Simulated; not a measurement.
# Preparing CaWO4 (C2/c) as a host crystal

Aim: the runs on the perfect crystal CaWO4 (C2/c) that a defect calculation needs first.

Main program and level: unnamed code; plane-wave PAW DFT, LDA; relaxation of the host's cell and atoms; PAW set soft_1, in the first sound run; inputs show where later runs differ.

## Step 1: The structure

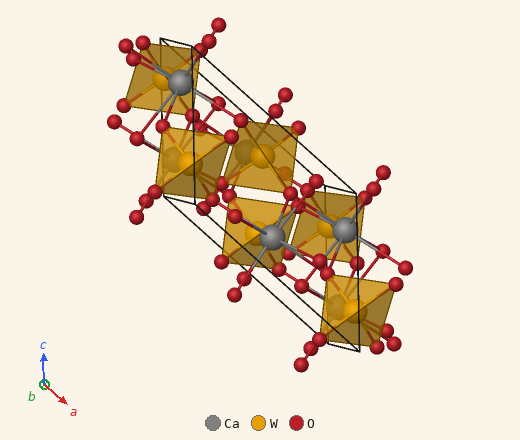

The starting structure, seen slightly off an axis (calcium grey, tungsten orange, oxygen red). This picture shows the conventional cell, with its axes. Some periodic images of atoms are drawn too.

## Step 2: Host cell relaxation

Lattice and positions are set free, within the symmetry that the program keeps.

cell/input.yaml reads:

```yaml
crystal:
  lattice:
    - [3.7058642, -5.687222, 0.0]
    - [3.7058642, 5.687222, 0.0]
    - [-3.607128, 0.0, 3.8669312]
  atoms:
    - { symbol: Ca, position: [0.627527, 0.372473, 0.25] }
    - { symbol: Ca, position: [0.372473, 0.627527, 0.75] }
    - { symbol: W, position: [0.116432, 0.883568, 0.25] }
    - { symbol: W, position: [0.883568, 0.116432, 0.75] }
    - { symbol: O, position: [0.938902, 0.358789, 0.658048] }
    - { symbol: O, position: [0.641211, 0.061098, 0.841952] }
    - { symbol: O, position: [0.061098, 0.641211, 0.341952] }
    - { symbol: O, position: [0.358789, 0.938902, 0.158048] }
    - { symbol: O, position: [0.273271, 0.20704, 0.648607] }
    - { symbol: O, position: [0.79296, 0.726729, 0.851393] }
    - { symbol: O, position: [0.726729, 0.79296, 0.351393] }
    - { symbol: O, position: [0.20704, 0.273271, 0.148607] }
basis:
  ecutwfc: 420
  xc_grid: 2
hamiltonian:
  xc: lda
  pseudopotentials: { kind: paw, paw: { folder: soft_1 }, xc_functional: pbe }
kpoints:
  mp_grid: { grid: [6, 6, 7] }
scf:
  occupations: { method: fixed }
  max_iter: 100
relax:
  f_tol: 0.005
  max_steps: 60
  cell: {}
output:
  forces: true
  stress: true
checkpoint:
  write: "../cell.run"
  compress: false
  write_wavefunctions: false
  write_every: 100000
```

The run is started by

```bash
$ dft run input.yaml --threads 4 --pin off --max-ram 15073MiB --backend cpu --events-out ev --progress --plain --runs-dir out
```

Numbers of over 12 decimals in the logs are rounded to 6 here.

Log:

```text
[... repeated set-up lines and file paths are left out, and long positions are rounded to six places ...]
Engine: dft, aarch64-unknown-linux-gnu
Pseudopotentials: kind: paw
Pseudopotential: Ca, paw, valence charge 10, recommended cutoff 420 eV (normal), soft_1/Ca.paw
Pseudopotential: W, paw, valence charge 14, recommended cutoff 420 eV (normal), soft_1/W.paw
Pseudopotential: O, paw, valence charge 6, recommended cutoff 420 eV (normal), soft_1/O.paw
Functional definition: SPW92
  exchange = slater_x
  correlation = pw_c
Crystal: 12 atoms, lattice volume = 162.999 Å³
Basis set: ecut = 420 eV, 3181 PW (Γ), exchange–correlation on 96×96×72 points (8 copies of the dense FFT grid, shifted against one another)
Bands: 60, of which v1, the nominal top of the filled ones, is band 48 counted from 1 (47 counted from 0)
Symmetry: 4 space group operations
Space group: C2/c (ITA 15), of the structure as read, at distance tolerance 5.5e-5 Å
k-points: 76 of 252
Non-local potential: Ca, projectors of the file, l = 0: 3, l = 1: 2, l = 2: 2
Non-local potential: W, projectors of the file, l = 0: 3, l = 1: 2, l = 2: 2, l = 3: 1
Non-local potential: O, projectors of the file, l = 0: 2, l = 1: 2, l = 2: 1
PAW form: soft (Blöchl's): semilocal exchange-correlation on the pseudo side does not see the compensation charge
PAW frozen core: Ca, regenerated for the run's functional, and the local potential with it (the file was generated under x = pbe(κ = 0.804, μ = 0.219515), c = pbe(β = 0.066725))
PAW frozen core: W, regenerated for the run's functional, and the local potential with it (the file was generated under x = pbe(κ = 0.804, μ = 0.219515), c = pbe(β = 0.066725))
PAW frozen core: O, regenerated for the run's functional, and the local potential with it (the file was generated under x = pbe(κ = 0.804, μ = 0.219515), c = pbe(β = 0.066725))
PAW one-centre angular grid: Ca, 110 points (default); XC on 64 Gauss nodes
PAW one-centre angular grid: W, 590 points (default); XC on 64 Gauss nodes
PAW one-centre angular grid: O, 110 points (default); XC on 64 Gauss nodes
Initial density: superposition of atomic densities (chi_scale 0.1, normalization cell, long waves kept (reshape's long-wave potential 0.04 eV rms))
Initial wavefunctions: pseudopotential atomic-orbital guess
Functional: x = slater, c = lda
SCF iter   1: F=—  HF=-28269.043529 eV  |F-HF|=—  |Δ(HF+E_count)|=         —  Δρ=9.42e-2  dr2=3.24e1  ethr=3.10e-3  ⟨swp⟩=7.2  Hψ=19701  notcnv=0  defer=672
preconditioner: auto → Resta (q_TF=auto, 2.498 Å⁻¹)  ε∞=4.5  [insulator: Δε(μ)=3.598 eV  Ē_g=13.573 eV  n_scr=36 (ndim 8)  ℏωp=25.4 eV  f_vac=0.000  ε∞_Penn≈4.5]
SCF iter   2: F=—  HF=-28261.546982 eV  |F-HF|=—  |Δ(HF+E_count)|=    7.50e0  Δρ=4.55e-2  dr2=3.38e0  ethr=3.10e-3  ⟨swp⟩=5.8  Hψ=12483  notcnv=0  defer=676
SCF iter   3: F=—  HF=-28260.620504 eV  |F-HF|=—  |Δ(HF+E_count)|=   9.26e-1  Δρ=2.04e-2  dr2=1.09e0  ethr=3.10e-3  ⟨swp⟩=3.4  Hψ=7076  notcnv=0  defer=448
automatic band count: iteration 3 solves 57 bands in place of 60: the levels show a gap, and the empty bands left out lie too high to hold charge; the band table lists the bands solved (type scf.n_extra_bands for more)
SCF iter   4: F=—  HF=-28260.336545 eV  |F-HF|=—  |Δ(HF+E_count)|=   2.84e-1  Δρ=8.01e-3  dr2=1.27e-1  ethr=1.13e-3  ⟨swp⟩=2.9  Hψ=6484  notcnv=0  defer=403
automatic band count: iteration 4 solves 56 bands in place of 57: the levels show a gap, and the empty bands left out lie too high to hold charge; the band table lists the bands solved (type scf.n_extra_bands for more)
SCF iter   5: F=—  HF=-28260.300646 eV  |F-HF|=—  |Δ(HF+E_count)|=   3.59e-2  Δρ=3.15e-3  dr2=1.67e-2  ethr=1.32e-4  ⟨swp⟩=3.0  Hψ=6181  notcnv=0  defer=454
SCF iter   6: F=—  HF=-28260.299470 eV  |F-HF|=—  |Δ(HF+E_count)|=   1.18e-3  Δρ=1.79e-3  dr2=4.93e-3  ethr=1.74e-5  ⟨swp⟩=3.0  Hψ=6630  notcnv=0  defer=456
SCF iter   7: F=—  HF=-28260.299064 eV  |F-HF|=—  |Δ(HF+E_count)|=   4.06e-4  Δρ=5.27e-4  dr2=6.62e-4  ethr=5.14e-6  ⟨swp⟩=2.0  Hψ=6125  notcnv=0  defer=456
SCF iter   8: F=—  HF=-28260.299030 eV  |F-HF|=—  |Δ(HF+E_count)|=   3.37e-5  Δρ=1.03e-4  dr2=2.29e-5  ethr=6.90e-7  ⟨swp⟩=2.0  Hψ=4809  notcnv=0  defer=407
SCF iter   9: F=—  HF=-28260.298971 eV  |F-HF|=—  |Δ(HF+E_count)|=   5.89e-5  Δρ=4.23e-5  dr2=3.72e-6  ethr=2.39e-8  ⟨swp⟩=2.0  Hψ=5941  notcnv=0  defer=351
SCF iter  10: F=-28260.298971 eV  HF=-28260.298971 eV  |F-HF|=5.45e-9  |Δ(HF+E_count)|=   3.14e-7  Δρ=4.40e-6  dr2=4.04e-8  ethr=1.04e-10  ⟨swp⟩=4.0  Hψ=16747  notcnv=0
SCF 1 converged in 10 iterations: F = -28260.298971 eV  dr2 = 4.04e-8
  greatest PAW one-centre occupation: 0.999 electrons in one spin orbital (limit 2), on the W atom at site 3 (counted from 0), in its partial waves of l = 0
relax step   1: F+E_penalty+E_count = -28260.29897058 eV  Δ(F+E_penalty+E_count) = +0.000e0 eV  max|allowed force component| = 1.256e0 eV/Å  Δτ_max = 0.0000 Å  P = -14.900 GPa  Ω = 162.999 Å³  (10 SCF iters, dr2 threshold 1.00e-7 eV, accepted)
[... the SCF cycles and remarks between the steps are left out from here to the last step ...]
relax step   2: F+E_penalty+E_count = -28261.06070671 eV  Δ(F+E_penalty+E_count) = -7.617e-1 eV  max|allowed force component| = 2.021e-1 eV/Å  Δτ_max = 0.0444 Å  P = +2.560 GPa  Ω = 144.131 Å³  energy of the carried Pulay correction = +6.202e-2 eV  (8 SCF iters, dr2 threshold 1.20e-6 eV, accepted)
relax step   3: F+E_penalty+E_count = -28261.07084008 eV  Δ(F+E_penalty+E_count) = -1.013e-2 eV  max|allowed force component| = 5.394e-2 eV/Å  Δτ_max = 0.0176 Å  P = -0.331 GPa  Ω = 146.999 Å³  energy of the carried Pulay correction = +5.211e-2 eV  (7 SCF iters, dr2 threshold 1.20e-6 eV, accepted)
relax step   4: F+E_penalty+E_count = -28261.07547290 eV  Δ(F+E_penalty+E_count) = -4.633e-3 eV  max|allowed force component| = 2.096e-2 eV/Å  Δτ_max = 0.0075 Å  P = -0.085 GPa  Ω = 146.503 Å³  energy of the carried Pulay correction = +5.381e-2 eV  (5 SCF iters, dr2 threshold 1.20e-6 eV, accepted)
relax step   5: F+E_penalty+E_count = -28261.07656686 eV  Δ(F+E_penalty+E_count) = -1.094e-3 eV  max|allowed force component| = 7.935e-3 eV/Å  Δτ_max = 0.0049 Å  P = +0.039 GPa  Ω = 146.338 Å³  energy of the carried Pulay correction = +5.438e-2 eV  (6 SCF iters, dr2 threshold 9.68e-8 eV, accepted)
relax step   6: F+E_penalty+E_count = -28261.07652699 eV  Δ(F+E_penalty+E_count) = +3.987e-5 eV  max|allowed force component| = 4.566e-3 eV/Å  Δτ_max = 0.0017 Å  P = +0.011 GPa  Ω = 146.370 Å³  energy of the carried Pulay correction = +5.427e-2 eV  (5 SCF iters, dr2 threshold 1.27e-8 eV, accepted)
relax step   7: F+E_penalty+E_count = -28261.04536950 eV  Δ(F+E_penalty+E_count) = +3.116e-2 eV  max|allowed force component| = 3.658e-3 eV/Å  Δτ_max = 0.0000 Å  P = -0.385 GPa  Ω = 146.370 Å³  stress off target by 4.13e-1 GPa  SCF on the basis re-selected at this cell (its energy is not comparable with the rows above)  (7 SCF iters)
relax step   8: F+E_penalty+E_count = -28261.04774860 eV  Δ(F+E_penalty+E_count) = -2.379e-3 eV  max|allowed force component| = 9.112e-3 eV/Å  Δτ_max = 0.0024 Å  P = +0.024 GPa  Ω = 145.859 Å³  energy of the carried Pulay correction = +1.737e-3 eV  (6 SCF iters, dr2 threshold 4.25e-7 eV, accepted)
relax step   9: F+E_penalty+E_count = -28261.04784105 eV  Δ(F+E_penalty+E_count) = -9.245e-5 eV  max|allowed force component| = 3.733e-2 eV/Å  Δτ_max = 0.0040 Å  P = -0.191 GPa  Ω = 145.783 Å³  energy of the carried Pulay correction = +1.993e-3 eV  (7 SCF iters, dr2 threshold 5.19e-9 eV, rejected (line search))
relax step  10: F+E_penalty+E_count = -28261.04792653 eV  Δ(F+E_penalty+E_count) = -1.779e-4 eV  max|allowed force component| = 8.304e-4 eV/Å  Δτ_max = 0.0013 Å  P = +0.001 GPa  Ω = 145.812 Å³  energy of the carried Pulay correction = +1.894e-3 eV  (8 SCF iters, accepted)
iter 1 solved again at ethr=5.63e-8 eV; its pass at ethr=3.10e-3 eV (dr2=5.40e-5 eV) is discarded
SCF iter   1: F=—  HF=-28261.046453 eV  |F-HF|=—  |Δ(HF+E_count)|=         —  Δρ=2.95e-5  dr2=1.77e-7  ethr=5.63e-8  ⟨swp⟩=3.4  Hψ=26303  notcnv=0  defer=760
SCF iter   2: F=—  HF=-28261.046185 eV  |F-HF|=—  |Δ(HF+E_count)|=   2.68e-4  Δρ=1.39e-5  dr2=5.26e-8  ethr=1.85e-10  ⟨swp⟩=2.0  Hψ=7350  notcnv=0  defer=657
SCF iter   3: F=—  HF=-28261.046185 eV  |F-HF|=—  |Δ(HF+E_count)|=   5.92e-9  Δρ=5.58e-6  dr2=9.47e-9  ethr=5.48e-11  ⟨swp⟩=2.0  Hψ=4989  notcnv=0  defer=657
SCF iter   4: F=—  HF=-28261.046185 eV  |F-HF|=—  |Δ(HF+E_count)|=  3.57e-10  Δρ=4.99e-7  dr2=1.36e-10  ethr=9.86e-12  ⟨swp⟩=2.0  Hψ=6174  notcnv=0  defer=657
SCF iter   5: F=-28261.046185 eV  HF=-28261.046185 eV  |F-HF|=5.46e-11  |Δ(HF+E_count)|=  7.28e-12  Δρ=1.88e-7  dr2=4.48e-11  ethr=1.00e-12  ⟨swp⟩=4.0  Hψ=14271  notcnv=0
SCF 11 converged in 5 iterations: F = -28261.046185 eV  dr2 = 4.48e-11
relax step  11: F+E_penalty+E_count = -28261.04618511 eV  Δ(F+E_penalty+E_count) = +1.741e-3 eV  max|allowed force component| = 8.331e-4 eV/Å  Δτ_max = 0.0000 Å  P = -0.013 GPa  Ω = 145.812 Å³  stress off target by 2.15e-2 GPa  SCF on the basis re-selected at this cell (its energy is not comparable with the rows above)  (5 SCF iters)
basis re-selected at this cell: Δ(F+E_penalty+E_count) = +1.741e-3 eV, ΔP = -0.014 GPa vs the last step (what re-selecting the basis moved, of the pressure what is left beyond the Pulay correction that the steps carried, after the strain that the cell walked [...]
SCF converged after 5 iterations
Free energy (F): -28261.046185 eV
Harris-Foulkes:  -28261.046185 eV  (|F-HF|=5.46e-11)
Internal energy: -28261.046185 eV  (E = F + TS)
E sigma→0 (E₀):  -28261.046185 eV
Fermi energy:    7.885638 eV
--- Per-component energies (eV) ---
  E_band       = -739.490782
  E_kinetic    = 2688.628348
  E_local      = -5977.325437  (includes V_loc(G=0)·N_el)
  E_nonlocal   = 585.322716
  E_hartree    = 2150.398593
  E_xc         = -1344.867859
  E_vxc        = -1499.531139  (∫ρ·V_xc dr)
  E_paw        = -19509.265218  (= ΣΔE_a)
  E_vpaw       = -837.389148  (= ΣTr[D̂ρ^β])
  E_aug_tail   = 0.006720  (compensation charges beyond the density's cutoff)
  E_ewald      = -6855.852250
  E_core_change = 1.908203  (= ΣΔE_core)
  E_smearing   = -0.000000  (= −TS)
  E_closure    = 0.000000  (closes the sum)
  Σ components = -28261.046185   (vs F -28261.046185, Δ=0.00e0)
--- Forces (eV/Å), atoms counted from 1 ---
  atom   1  Ca     0.00000000    -0.00049168    -0.00000000
  atom   2  Ca     0.00000000     0.00049168     0.00000000
  atom   3  W      0.00000000     0.00074584     0.00000000
  atom   4  W     -0.00000000    -0.00074584    -0.00000000
  atom   5  O      0.00075277    -0.00075916    -0.00017295
  atom   6  O     -0.00075277    -0.00075916     0.00017295
  atom   7  O     -0.00075277     0.00075916     0.00017295
  atom   8  O      0.00075277     0.00075916    -0.00017295
  atom   9  O      0.00083310     0.00053742     0.00060816
  atom  10  O     -0.00083310     0.00053742    -0.00060816
  atom  11  O     -0.00083310    -0.00053742    -0.00060816
  atom  12  O      0.00083310    -0.00053742     0.00060816
  max |Σ_I F_I| component: 0.00e0 eV/Å
--- Stress (GPa, compression-positive) ---
       -0.004907       0.000000      -0.000288
        0.000000      -0.021530       0.000000
       -0.000288       0.000000      -0.011792
  P = ⅓ Tr σ = -0.0127 GPa (-0.127 kbar)
--- Relaxed structure (9 steps of the walk, 8 accepted, 2 SCFs on fresh bases) ---
  F+E_penalty+E_count = -28261.04618511 eV   max|allowed force component| = 8.331e-4 eV/Å   (the final SCF, on the basis selected at the relaxed cell)
  cell:  # Å, volume = 145.8123 Å³
    - [3.595739, -5.502099, -0.0077791]
    - [3.595739, 5.502099, -0.0077791]
    - [-3.508054, -1.0128647763208149e-17, 3.692676]
  atoms:
    - { symbol: Ca, position: [0.626235, 0.373765, 0.250000] }
    - { symbol: Ca, position: [0.373765, 0.626235, 0.750000] }
    - { symbol: W, position: [0.118395, 0.881605, 0.250000] }
    - { symbol: W, position: [0.881605, 0.118395, 0.750000] }
    - { symbol: O, position: [0.945486, 0.368322, 0.666895] }
    - { symbol: O, position: [0.631678, 0.054514, 0.833105] }
    - { symbol: O, position: [0.054514, 0.631678, 0.333105] }
    - { symbol: O, position: [0.368322, 0.945486, 0.166895] }
    - { symbol: O, position: [0.274747, 0.206012, 0.660741] }
    - { symbol: O, position: [0.793988, 0.725253, 0.839259] }
    - { symbol: O, position: [0.725253, 0.793988, 0.339259] }
    - { symbol: O, position: [0.206012, 0.274747, 0.160741] }
```

The job ended after 87 s (4 threads of Arm Neoverse V2, shared host; peak memory 0.81 GiB).

Step by step:

```csv
step,energy less that of the first step (eV),largest force component (eV/Å),pressure (GPa),volume (Å³)
1,0.0000,1.2562,-14.90,163.00
2,-0.7617,0.2021,2.56,144.13
3,-0.7719,0.0539,-0.33,147.00
4,-0.7765,0.0210,-0.09,146.50
5,-0.7776,0.0079,0.04,146.34
6,-0.7776,0.0046,0.01,146.37
7,-0.7464,0.0037,-0.38,146.37
8,-0.7488,0.0091,0.02,145.86
9,-0.7489,0.0373,-0.19,145.78
10,-0.7490,0.0008,0.00,145.81
11*,-0.7472,0.0008,-0.01,145.81
```

Relaxation steps marked * repeat the geometry before them on a plane-wave basis chosen anew for their cell, so energy and pressure can jump there. The log counts 2 steps on a newly chosen plane-wave basis, not all of them marked here; energy and pressure can jump at such steps. Relaxation step 9 was tried and not accepted.

The run keeps the 4 symmetry operations that it works with, so distortions that break them were not tested.

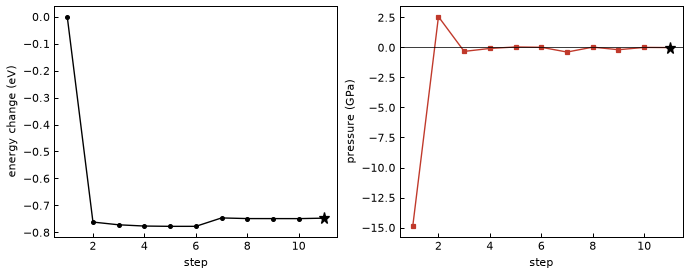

Energy and pressure along the relaxation. Stars mark steps on a basis chosen anew.

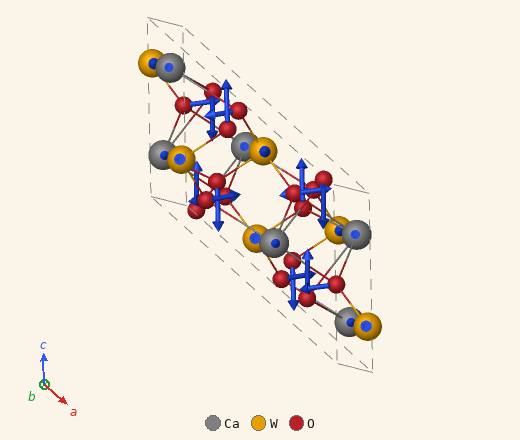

Displacements in the relaxation, exaggerated, measured against the changing cell; the longest in the cell stands for 0.06 Å. Some periodic images of atoms are drawn too.

```csv
cell as run,before,after,change
a (Å),6.788,6.573,-3.2 %
b (Å),6.788,6.573,-3.2 %
c (Å),5.288,5.093,-3.7 %
α (°),111.86,112.19,+0.3 %
β (°),111.86,112.19,+0.3 %
γ (°),113.82,113.67,-0.1 %
volume (Å³/atom),13.58,12.15,-10.5 %
```

The atoms that moved most (Å, as changes of fractional coordinates times the final cell):

```
atom      dx      dy      dz  length
 O10   0.041  -0.014  -0.045   0.062
 O12  -0.041   0.014   0.045   0.062
 O11   0.041   0.014  -0.045   0.062
  O9  -0.041  -0.014   0.045   0.062
  O7  -0.027  -0.016  -0.033   0.045
  O8   0.027  -0.016   0.033   0.045
  O5   0.027   0.016   0.033   0.045
  O6  -0.027   0.016  -0.033   0.045
```

Numbers from this step:

* pressure: -0.01274 GPa

The relaxation ends with a largest force component of 8.3e-4 eV/Å and a pressure of -0.01 GPa.

(Part 1 of 3 ends here.)

[Logs are printed without paths, hosts, clocks, repeated set-up lines and the standing remarks that a program may print on its own settings, such as how far it seeks lower states.]

[Hosts, paths, dates, database ids (printed as entryN), source tags and the programs' standing remarks are cut or masked in the printed files.]

[Runs of the host that timed out are not shown.]

[For some hosts the program warned that the k-mesh of the response run may be too coarse for force constants and the static dielectric constant; such warnings are not always shown.]
